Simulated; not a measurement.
**Na₂− (doublet): one geometry, many settings at distance Na1–Na2 = 3.798 Å**

Aim: run Na₂− (doublet) at one geometry under a spread of methods and options, and see what each costs and gives.

Computed with an electronic-structure code, Gaussian basis. Level: the settings change from run to run.

51 further runs of the same task are left out: 22 for a known fault of the program, 25 that didn't finish, 4 set aside as unsound or not needed. Runs told in other sessions of the task aren't counted.

### 1 The system

The geometry derives from a PBE0/def2-TZVPD stationary point (not a proven minimum). One bond is set to the value named and the two fragments are kept rigid.

2 atoms, charge -1, spin multiplicity 2.

Atoms are counted from 1 here; the program's logs count them from 0.

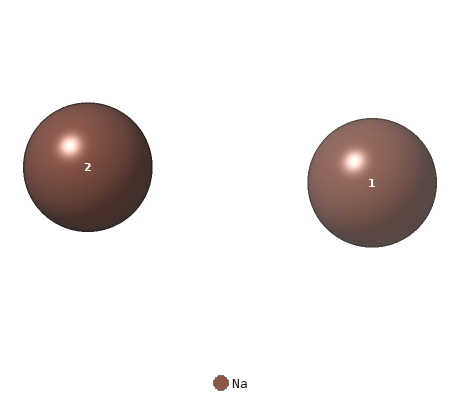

The geometry (sodium brown); atoms are numbered from 1 in the order of the file.

### 2 MP2 on ROHF/6-31G*

The input, in.yaml:

```yaml
crystal:
  periodic: [false, false, false]
  atoms:
    - {symbol: Na, position_ang: [0.000000, 0.000000, 0.000000]}
    - {symbol: Na, position_ang: [0.000000, 0.000000, 3.798000]}
basis:
  gaussian: {orbitals: "6-31G*"}
total_charge: -1
magnetization: {spin_polarized: false, initial_magnetization: 1}
correlation: {method: mp2, electrons: all}
output: {forces: true}
```

Launch:

```bash
$ dft run in.yaml --threads 1 --pin off --events-out ev --progress --plain --max-ram 2393MiB
```

Output:

```text
Functional definition: HF
  name "HF"
  cite "Fock, Z. Phys. 61, 126 (1930) doi:10.1007/BF01340294"
  parent pbe
  exchange = exact_x
  correlation = 0
318 factors; integrals over basis functions are off by at most 6.7e-4 eV
mean field evaluation 1: about -8807.8307 eV, gradient 1.1e0 eV
mean field evaluation 2: about -8807.8324 eV, gradient 1.1e0 eV
mean field evaluation 4: about -8807.8574 eV, gradient 4.7e-2 eV
mean field evaluation 8: about -8807.8575 eV, gradient 2.2e-4 eV
mean field evaluation 16: about -8807.9198 eV, gradient 7.8e-3 eV
mean field evaluation 32: about -8806.8749 eV, gradient 6.2e-2 eV
mean field evaluation 64: about -8806.5856 eV, gradient 3.3e0 eV
mean field -8807.91984452 eV, -323.6850840637 hartree, gradient 4.1e-6 eV, S^2 0.750000; 11 other end points of the search recorded, 0 dependent functions left out
mean field evaluation 96: about -8808.2045 eV, gradient 6.7e-2 eV
reference -8807.91984452 eV, -323.6850840637 hartree; 12, 11 occupied and 26, 27 virtual orbitals, 318 factors
second order -0.67217900 eV of doubles, -0.01370006 eV of singles
the calculation of the forces begins
Total energy: -8808.60572359 eV, -323.7102896544 hartree
Atom 0 at     0.000000     0.000000     0.000000 Å, force     0.000000    -0.000000     0.073244 eV/Å
Atom 1 at     0.000000     0.000000     3.798000 Å, force    -0.000000     0.000000    -0.073244 eV/Å
Dipole moment:     0.000000     0.000000     0.114718 e Å
```

Wall time 0.87 s (1 thread of Arm Neoverse V1, shared host).

### 3 CASSCF(1,7)/6-31G

The input, in.yaml:

```yaml
crystal:
  periodic: [false, false, false]
  atoms:
    - {symbol: Na, position_ang: [0.000000, 0.000000, 0.000000]}
    - {symbol: Na, position_ang: [0.000000, 0.000000, 3.798000]}
basis:
  gaussian: {orbitals: 6-31G, point_charges: [{charge: -1.00, position_ang: [3.916, 0.924, -0.742]}]}
total_charge: -1
magnetization: {spin_polarized: false, initial_magnetization: 1}
correlation: {active_space: {window: {electrons: 1, orbitals: 7}, states: [{multiplicity: 2, weights: [1, 1, 0.5, 0.5]}], root: 1}}
scf: {lower_state_search: off}
```

Launched as before.

Output (excerpt; [...] marks lines left out):

```text
Functional definition: HF
  name "HF"
  cite "Fock, Z. Phys. 61, 126 (1930) doi:10.1007/BF01340294"
  parent pbe
[...]
471 factors; integrals over basis functions are off by at most 8.2e-8 eV
[...]
mean field -8805.93629835 eV, -323.6121900865 hartree, gradient 8.9e-6 eV, S^2 0.750000; 0 other end points of the search recorded, 0 dependent functions left out
reference -8805.93629835 eV, -323.6121900865 hartree; 12, 11 occupied and 14, 15 virtual orbitals, 471 factors
state -8805.82816037 eV, -323.6082160888 hartree
state -8804.87950069 eV, -323.5733534887 hartree
state -8804.60235658 eV, -323.5631686304 hartree
state -8804.43828877 eV, -323.5571392496 hartree
Total energy: -8804.87950069 eV, -323.5733534887 hartree
Checks for a lower state left out: stability, starts, cluster_reference, orbital_swaps, neighbouring_geometries, increment
```

Wall time 0.33 s (1 thread of Arm Neoverse V1, shared host).

From the report: 7 determinants; active occupations (of the averaged states) 0.33, 0.33, 0.17, 0.17, 0.00, 0.00, 0.00.

### 4 NEVPT4(SD)(3,2)/def2-mTZVP

The input, in.yaml:

```yaml
crystal:
  periodic: [false, false, false]
  atoms:
    - {symbol: Na, position_ang: [0.000000, 0.000000, 0.000000]}
    - {symbol: Na, position_ang: [0.000000, 0.000000, 3.798000]}
basis:
  gaussian: {orbitals: def2-mTZVP}
total_charge: -1
magnetization: {spin_polarized: false, initial_magnetization: 1}
correlation: {method: fic_nevpt4_sd, electrons: valence, active_space: {window: {electrons: 3, orbitals: 2}, states: [{multiplicity: 2, weights: [0.5, 0.5]}]}}
accuracy: high
```

Same command.

Output (excerpt; [...] marks lines left out):

```text
Functional definition: HF
  name "HF"
  cite "Fock, Z. Phys. 61, 126 (1930) doi:10.1007/BF01340294"
  parent pbe
[...]
492 factors; integrals over basis functions are off by at most 3.7e-9 eV
[...]
mean field -8808.50746163 eV, -323.7066785942 hartree, gradient 7.0e-8 eV, S^2 0.750000; 7 other end points of the search recorded, 0 dependent functions left out
reference -8808.48172028 eV, -323.7057326168 hartree; 12, 11 occupied and 16, 17 virtual orbitals, 492 factors
state -8808.45474560 eV, -323.7047413158 hartree
state -8807.40246878 eV, -323.6660708559 hartree
state -8808.45474560 eV, -323.7047413158 hartree; corrected -8813.45370874 eV, -323.8884498227 hartree
state -8807.40246878 eV, -323.6660708559 hartree; corrected -8812.60475478 eV, -323.8572513402 hartree
Total energy: -8813.02923176 eV, -323.8728505814 hartree
```

Wall time 0.75 s (1 thread of Arm Neoverse V1, shared host).

From the report: 1 determinant; active occupations (of the averaged states) 1.50, 1.50.

### 5 CCSDT(Q)/STO-3G

The input, in.yaml:

```yaml
crystal:
  periodic: [false, false, false]
  atoms:
    - {symbol: Na, position_ang: [0.000000, 0.000000, 0.000000]}
    - {symbol: Na, position_ang: [0.000000, 0.000000, 3.798000]}
basis:
  gaussian: {orbitals: STO-3G}
total_charge: -1
magnetization: {spin_polarized: true, initial_magnetization: 1}
hamiltonian: {xc: {name: B3LYP}}
correlation: {method: ccsdt_q, electrons: outside_noble_gas, diis_vectors: 2}
output: {forces: true}
```

Same command.

Output (excerpt; [...] marks lines left out):

```text
Functional definition: B3LYP
  name "B3LYP"
  cite "Stephens, Devlin, Chabalowski & Frisch, J. Phys. Chem. 98, 11623 (1994) doi:10.1021/j100096a001"
  cite "Becke, Phys. Rev. A 38, 3098 (1988) doi:10.1103/PhysRevA.38.3098"
  cite "Lee, Yang & Parr, Phys. Rev. B 37, 785 (1988) doi:10.1103/PhysRevB.37.785"
  cite "Vosko, Wilk & Nusair, Can. J. Phys. 58, 1200 (1980) doi:10.1139/p80-159"
[...]
269 factors; integrals over basis functions are off by at most 1.5e-7 eV
[...]
mean field -8701.26557177 eV, -319.7656118331 hartree, gradient 6.6e-7 eV, S^2 0.752543; 0 other end points of the search recorded, 0 dependent functions left out
10 core orbitals not correlated: weight in the atoms' cores, before any rotation towards them, 0.999 or more for the frozen orbitals, at most 0.000 for the correlated occupied ones
reference -8675.55313000 eV, -318.8206970264 hartree; 2, 1 occupied and 6, 7 virtual orbitals, 269 factors
second order -0.56236005 eV of doubles, -0.01849171 eV of singles
cycle   1  -0.63541547 eV  change   -2.3e-1 eV  update   5.3e-2
[...]
cycle  17  -0.92303239 eV  change    4.2e-8 eV  update   4.1e-8
perturbative correction 0.00000000 eV, 0.0000000000 hartree
WARN: these amplitudes may be one of several solutions (largest doubles amplitude 0.08, level shift 6.82 eV)
[...]
Total energy: -8676.47616239 eV, -318.8546178410 hartree
Atom 0 at     0.000000     0.000000     0.000000 Å, force    -0.000000     0.000000     1.148838 eV/Å
Atom 1 at     0.000000     0.000000     3.798000 Å, force     0.000000     0.000000    -1.148838 eV/Å
Dipole moment:    -0.000000    -0.000000     0.000000 e Å
```

It took 3.9 s on 1 thread of Arm Neoverse V1, shared host.

From the report: ⟨S²⟩ of the determinant 0.753 (pure doublet: 0.75); correlation -0.9230 eV; T1 0.010; largest double amplitude 0.08. The orbitals are Kohn-Sham ones, so correlation energy and T1 don't compare with those on Hartree-Fock orbitals. The report flags that the cluster equations may have other roots.

### 6 MRCISD+Q(relaxed)(3,2)/6-31G

The input, in.yaml:

```yaml
crystal:
  periodic: [false, false, false]
  atoms:
    - {symbol: Na, position_ang: [0.000000, 0.000000, 0.000000]}
    - {symbol: Na, position_ang: [0.000000, 0.000000, 3.798000]}
basis:
  gaussian: {orbitals: 6-31G, point_charges: [{charge: 1.00, position_ang: [4.061, -0.848, 0.097]}]}
total_charge: -1
magnetization: {spin_polarized: false, initial_magnetization: 1}
correlation: {method: fic_mrcisd_q_relaxed, electrons: outside_noble_gas, active_space: {window: {electrons: 3, orbitals: 2}, states: [{multiplicity: 2, weights: [0.5, 0.5]}]}}
scf: {lower_state_search: light}
```

Launched as before.

Output:

```text
Functional definition: HF
  name "HF"
  cite "Fock, Z. Phys. 61, 126 (1930) doi:10.1007/BF01340294"
  parent pbe
  exchange = exact_x
  correlation = 0
471 factors; integrals over basis functions are off by at most 8.2e-8 eV
mean field evaluation 1: about -8811.7777 eV, gradient 2.0e0 eV
mean field evaluation 2: about -8811.9297 eV, gradient 2.1e0 eV
mean field evaluation 4: about -8812.1188 eV, gradient 9.6e-1 eV
mean field evaluation 8: about -8812.2799 eV, gradient 2.2e-1 eV
mean field evaluation 16: about -8812.2890 eV, gradient 1.5e-6 eV
mean field evaluation 32: about -8812.1661 eV, gradient 9.9e-1 eV
mean field -8812.28895553 eV, -323.8456459317 hartree, gradient 7.1e-6 eV, S^2 0.750000; 6 other end points of the search recorded, 0 dependent functions left out
reference -8812.28895553 eV, -323.8456459317 hartree; 12, 11 occupied and 14, 15 virtual orbitals, 471 factors
state -8812.14812850 eV, -323.8404706339 hartree
state -8810.94708944 eV, -323.7963332626 hartree
contracted CI cycle   1: correlation 0.00000000 eV, 0.0000000000 hartree, residual 2.21e0 eV
contracted CI cycle   2: correlation -0.55090769 eV, -0.0202454842 hartree, residual 7.07e-1 eV
contracted CI cycle   3: correlation -0.61918828 eV, -0.0227547498 hartree, residual 3.90e-1 eV
contracted CI cycle   4: correlation -0.64103910 eV, -0.0235577524 hartree, residual 1.78e-1 eV
contracted CI cycle   5: correlation -0.64675296 eV, -0.0237677328 hartree, residual 8.16e-2 eV
contracted CI cycle   6: correlation -0.64774496 eV, -0.0238041884 hartree, residual 3.55e-2 eV
contracted CI cycle   7: correlation -0.64790700 eV, -0.0238101431 hartree, residual 1.65e-2 eV
contracted CI cycle   8: correlation -0.64793859 eV, -0.0238113039 hartree, residual 7.21e-3 eV
contracted CI cycle   9: correlation -0.64794676 eV, -0.0238116044 hartree, residual 4.15e-3 eV
contracted CI cycle  10: correlation -0.64794909 eV, -0.0238116899 hartree, residual 2.11e-3 eV
contracted CI cycle  11: correlation -0.64794990 eV, -0.0238117195 hartree, residual 1.15e-3 eV
contracted CI cycle  12: correlation -0.64795013 eV, -0.0238117279 hartree, residual 5.84e-4 eV
contracted CI cycle  13: correlation -0.64795017 eV, -0.0238117297 hartree, residual 2.36e-4 eV
contracted CI cycle  14: correlation -0.64795018 eV, -0.0238117299 hartree, residual 1.01e-4 eV
contracted CI cycle  15: correlation -0.64795018 eV, -0.0238117300 hartree, residual 5.15e-5 eV
state -8812.14812850 eV, -323.8404706339 hartree; corrected -8812.88967833 eV, -323.8677220875 hartree
contracted CI cycle   1: correlation 0.00000000 eV, 0.0000000000 hartree, residual 2.32e0 eV
contracted CI cycle   2: correlation -0.69147352 eV, -0.0254111830 hartree, residual 8.67e-1 eV
contracted CI cycle   3: correlation -0.66189023 eV, -0.0243240174 hartree, residual 1.53e0 eV
contracted CI cycle   4: correlation -0.67576469 eV, -0.0248338944 hartree, residual 1.86e0 eV
contracted CI cycle   5: correlation -0.87411684 eV, -0.0321232015 hartree, residual 3.86e-1 eV
contracted CI cycle   6: correlation -0.92599682 eV, -0.0340297556 hartree, residual 3.98e-1 eV
contracted CI cycle   7: correlation -0.92591230 eV, -0.0340266495 hartree, residual 3.95e-1 eV
contracted CI cycle   8: correlation -0.95846898 eV, -0.0352230852 hartree, residual 6.42e-1 eV
contracted CI cycle   9: correlation -0.63650555 eV, -0.0233911477 hartree, residual 9.98e-1 eV
contracted CI cycle  10: correlation -0.75505806 eV, -0.0277478720 hartree, residual 3.04e-1 eV
contracted CI cycle  11: correlation -0.75011010 eV, -0.0275660377 hartree, residual 2.60e-1 eV
contracted CI cycle  12: correlation -0.75555168 eV, -0.0277660121 hartree, residual 2.67e-1 eV
contracted CI cycle  13: correlation -0.76492277 eV, -0.0281103935 hartree, residual 1.27e-1 eV
contracted CI cycle  14: correlation -0.76680432 eV, -0.0281795390 hartree, residual 7.20e-2 eV
contracted CI cycle  15: correlation -0.76631251 eV, -0.0281614654 hartree, residual 6.91e-2 eV
contracted CI cycle  16: correlation -0.76661320 eV, -0.0281725153 hartree, residual 4.37e-2 eV
contracted CI cycle  17: correlation -0.76689434 eV, -0.0281828471 hartree, residual 3.25e-2 eV
contracted CI cycle  18: correlation -0.76796323 eV, -0.0282221282 hartree, residual 1.41e-1 eV
contracted CI cycle  19: correlation -0.76795334 eV, -0.0282217646 hartree, residual 1.48e-1 eV
contracted CI cycle  20: correlation -0.76866762 eV, -0.0282480140 hartree, residual 3.41e-1 eV
contracted CI cycle  21: correlation -0.76648971 eV, -0.0281679774 hartree, residual 3.64e-2 eV
contracted CI cycle  22: correlation -0.76664856 eV, -0.0281738148 hartree, residual 2.28e-2 eV
contracted CI cycle  23: correlation -0.76667826 eV, -0.0281749064 hartree, residual 1.43e-2 eV
contracted CI cycle  24: correlation -0.76667770 eV, -0.0281748856 hartree, residual 1.50e-2 eV
contracted CI cycle  25: correlation -0.76689256 eV, -0.0281827819 hartree, residual 6.41e-2 eV
contracted CI cycle  26: correlation -0.76657841 eV, -0.0281712370 hartree, residual 2.26e-2 eV
contracted CI cycle  27: correlation -0.76665721 eV, -0.0281741326 hartree, residual 1.60e-2 eV
contracted CI cycle  28: correlation -0.76663920 eV, -0.0281734710 hartree, residual 1.25e-2 eV
contracted CI cycle  29: correlation -0.76665186 eV, -0.0281739363 hartree, residual 1.01e-2 eV
contracted CI cycle  30: correlation -0.76667122 eV, -0.0281746476 hartree, residual 9.53e-3 eV
contracted CI cycle  31: correlation -0.76662949 eV, -0.0281731141 hartree, residual 4.36e-2 eV
contracted CI cycle  32: correlation -0.76664755 eV, -0.0281737780 hartree, residual 1.48e-2 eV
contracted CI cycle  33: correlation -0.76664207 eV, -0.0281735763 hartree, residual 1.12e-2 eV
contracted CI cycle  34: correlation -0.76665482 eV, -0.0281740451 hartree, residual 4.63e-3 eV
contracted CI cycle  35: correlation -0.76665808 eV, -0.0281741649 hartree, residual 3.85e-3 eV
contracted CI cycle  36: correlation -0.76665405 eV, -0.0281740167 hartree, residual 9.08e-3 eV
contracted CI cycle  37: correlation -0.76666216 eV, -0.0281743147 hartree, residual 6.71e-3 eV
contracted CI cycle  38: correlation -0.76671000 eV, -0.0281760727 hartree, residual 5.89e-2 eV
contracted CI cycle  39: correlation -0.76665673 eV, -0.0281741153 hartree, residual 3.55e-3 eV
contracted CI cycle  40: correlation -0.76666221 eV, -0.0281743165 hartree, residual 2.86e-2 eV
contracted CI cycle  41: correlation -0.76666707 eV, -0.0281744951 hartree, residual 4.23e-2 eV
contracted CI cycle  42: correlation -0.76665876 eV, -0.0281741899 hartree, residual 1.64e-3 eV
contracted CI cycle  43: correlation -0.76665954 eV, -0.0281742185 hartree, residual 2.69e-3 eV
contracted CI cycle  44: correlation -0.76665243 eV, -0.0281739571 hartree, residual 1.87e-2 eV
contracted CI cycle  45: correlation -0.76666158 eV, -0.0281742935 hartree, residual 1.04e-2 eV
contracted CI cycle  46: correlation -0.76665836 eV, -0.0281741753 hartree, residual 1.71e-3 eV
contracted CI cycle  47: correlation -0.76665863 eV, -0.0281741850 hartree, residual 7.89e-4 eV
contracted CI cycle  48: correlation -0.76665880 eV, -0.0281741911 hartree, residual 1.11e-3 eV
contracted CI cycle  49: correlation -0.76665877 eV, -0.0281741902 hartree, residual 7.87e-4 eV
contracted CI cycle  50: correlation -0.76665880 eV, -0.0281741912 hartree, residual 1.14e-3 eV
contracted CI cycle  51: correlation -0.76665850 eV, -0.0281741800 hartree, residual 1.52e-3 eV
contracted CI cycle  52: correlation -0.76665867 eV, -0.0281741863 hartree, residual 6.77e-4 eV
contracted CI cycle  53: correlation -0.76665869 eV, -0.0281741873 hartree, residual 4.02e-4 eV
contracted CI cycle  54: correlation -0.76665869 eV, -0.0281741872 hartree, residual 3.22e-4 eV
contracted CI cycle  55: correlation -0.76665871 eV, -0.0281741878 hartree, residual 2.58e-4 eV
contracted CI cycle  56: correlation -0.76665876 eV, -0.0281741899 hartree, residual 1.06e-3 eV
contracted CI cycle  57: correlation -0.76665871 eV, -0.0281741878 hartree, residual 4.06e-4 eV
contracted CI cycle  58: correlation -0.76665868 eV, -0.0281741868 hartree, residual 5.96e-4 eV
contracted CI cycle  59: correlation -0.76665869 eV, -0.0281741873 hartree, residual 1.70e-4 eV
contracted CI cycle  60: correlation -0.76665870 eV, -0.0281741874 hartree, residual 1.26e-4 eV
contracted CI cycle  61: correlation -0.76665870 eV, -0.0281741875 hartree, residual 3.33e-4 eV
contracted CI cycle  62: correlation -0.76665870 eV, -0.0281741874 hartree, residual 2.34e-4 eV
contracted CI cycle  63: correlation -0.76665900 eV, -0.0281741984 hartree, residual 1.21e-2 eV
contracted CI cycle  64: correlation -0.76665869 eV, -0.0281741874 hartree, residual 1.11e-4 eV
contracted CI cycle  65: correlation -0.76665870 eV, -0.0281741874 hartree, residual 5.45e-5 eV
contracted CI cycle  66: correlation -0.76665870 eV, -0.0281741874 hartree, residual 5.46e-5 eV
contracted CI cycle  67: correlation -0.76665870 eV, -0.0281741874 hartree, residual 4.74e-5 eV
contracted CI cycle  68: correlation -0.76665870 eV, -0.0281741874 hartree, residual 7.84e-5 eV
contracted CI cycle  69: correlation -0.76665870 eV, -0.0281741874 hartree, residual 7.59e-5 eV
contracted CI cycle  70: correlation -0.76665870 eV, -0.0281741874 hartree, residual 9.16e-4 eV
contracted CI cycle  71: correlation -0.76665870 eV, -0.0281741874 hartree, residual 6.13e-5 eV
contracted CI cycle  72: correlation -0.76665870 eV, -0.0281741874 hartree, residual 2.08e-5 eV
contracted CI cycle  73: correlation -0.76665870 eV, -0.0281741874 hartree, residual 2.40e-5 eV
contracted CI cycle  74: correlation -0.76665870 eV, -0.0281741874 hartree, residual 1.93e-4 eV
contracted CI cycle  75: correlation -0.76665870 eV, -0.0281741874 hartree, residual 5.62e-5 eV
contracted CI cycle  76: correlation -0.76665870 eV, -0.0281741874 hartree, residual 3.21e-5 eV
contracted CI cycle  77: correlation -0.76665870 eV, -0.0281741874 hartree, residual 1.18e-5 eV
contracted CI cycle  78: correlation -0.76665870 eV, -0.0281741874 hartree, residual 4.24e-5 eV
contracted CI cycle  79: correlation -0.76665870 eV, -0.0281741874 hartree, residual 2.08e-5 eV
contracted CI cycle  80: correlation -0.76665870 eV, -0.0281741874 hartree, residual 8.32e-6 eV
contracted CI cycle  81: correlation -0.76665870 eV, -0.0281741874 hartree, residual 1.23e-4 eV
contracted CI cycle  82: correlation -0.76665870 eV, -0.0281741874 hartree, residual 1.44e-5 eV
contracted CI cycle  83: correlation -0.76665870 eV, -0.0281741874 hartree, residual 1.91e-5 eV
contracted CI cycle  84: correlation -0.76665870 eV, -0.0281741874 hartree, residual 4.81e-6 eV
contracted CI cycle  85: correlation -0.76665870 eV, -0.0281741874 hartree, residual 3.48e-6 eV
contracted CI cycle  86: correlation -0.76665870 eV, -0.0281741874 hartree, residual 5.01e-6 eV
contracted CI cycle  87: correlation -0.76665870 eV, -0.0281741874 hartree, residual 4.98e-6 eV
contracted CI cycle  88: correlation -0.76665870 eV, -0.0281741874 hartree, residual 1.17e-4 eV
contracted CI cycle  89: correlation -0.76665870 eV, -0.0281741874 hartree, residual 3.43e-6 eV
contracted CI cycle  90: correlation -0.76665870 eV, -0.0281741874 hartree, residual 2.95e-6 eV
contracted CI cycle  91: correlation -0.76665870 eV, -0.0281741874 hartree, residual 2.13e-6 eV
state -8810.94708944 eV, -323.7963332626 hartree; corrected -8812.21938108 eV, -323.8430891179 hartree
Total energy: -8812.55452971 eV, -323.8554056027 hartree
```

Run time: 0.6 s. Hardware: 1 thread of Arm Neoverse V1, shared host.

From the report: 2 determinants; active occupations (of the averaged states) 1.50, 1.50.

(Continued in part 2 of 2.)
